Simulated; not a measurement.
# Image charges in a defect calculation: H_i in BP

An H interstitial, placed at a bond centre next to P (H_i) in BP (F4̄3m), in a supercell of 54 atoms, by r²SCAN. The same total energies are turned into formation energies twice: with the image charges screened by the host's static dielectric constant, and with no image correction.

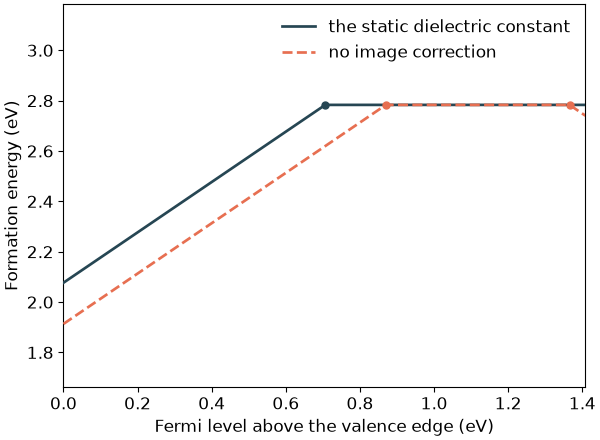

| charge state | static dielectric constant (eV) | no image correction (eV) | difference (eV) |
| --- | --- | --- | --- |
| +1 | 2.08 | 1.91 | −0.16 |
| 0 | 2.78 | 2.78 | 0.00 |
| −1 | 4.31 | 4.15 | −0.16 |

A very large dielectric constant was given, which removes the image correction; the state +1 shifts down by 0.16 eV, while the neutral one stays. The lowest states through the gap then read +1 → 0 → −1 in place of +1 → 0. Energies are for the Fermi level at the valence edge, with pure elements as references.

Wall times in the study that this comes from, which may hold more runs than are used here, all on 4 threads of Arm Neoverse V1, shared host:

| run | level | formula | atoms | charge | k-mesh | cutoff | runs | wall time |
| --- | --- | --- | --- | --- | --- | --- | --- | --- |
| relaxation of atoms | r2SCAN | B27P27H | 55 | -1 | 2×2×2 | 500 eV | 1 | 3.5 min |
| relaxation of atoms | r2SCAN, spin-polarised | B27P27H | 55 | 0 | 2×2×2 | 500 eV | 1 | 9.1 min |
| relaxation of atoms | r2SCAN | B27P27H | 55 | +1 | 2×2×2 | 500 eV | 1 | 5.4 min |
| relaxation of atoms | r2SCAN, spin-polarised | B27P27H | 55 | -1 | 2×2×2 | 500 eV | 1 | 9.1 min |
| relaxation of atoms | r2SCAN | BP | 2 | 0 | 6×6×6 | 500 eV | 1 | 1.2 s |
| SCF, from a saved state | r2SCAN | B27P27H | 55 | -1 | 2×2×2 | 500 eV | 1 | 39 s |
| SCF, from a saved state | r2SCAN, spin-polarised | B27P27H | 55 | 0 | 2×2×2 | 500 eV | 3 | 98 s to 2 min each |
| SCF and fields at the nuclei, from a saved state | r2SCAN, spin-polarised | B27P27H | 55 | 0 | 2×2×2 | 500 eV | 1 | 57 s |
| SCF, from a saved state | r2SCAN | B27P27H | 55 | +1 | 2×2×2 | 500 eV | 1 | 27 s |
| SCF and fields at the nuclei, from a saved state | r2SCAN, spin-polarised | B27P27H | 55 | -1 | 2×2×2 | 500 eV | 1 | 56 s |
| SCF and bands | r2SCAN | BP | 2 | 0 | 6×6×6 | 500 eV | 1 | 2 s |
| place-levels (post-processing) | r2SCAN | B27P27H | 55 | 0 | – | – | 1 | 0.47 s |
| place-levels (post-processing) (altered settings) | r2SCAN | B27P27H | 55 | 0 | – | – | 1 | 0.46 s |

Each time is that of one step. Some steps read the files of earlier runs, which need not all be listed here.
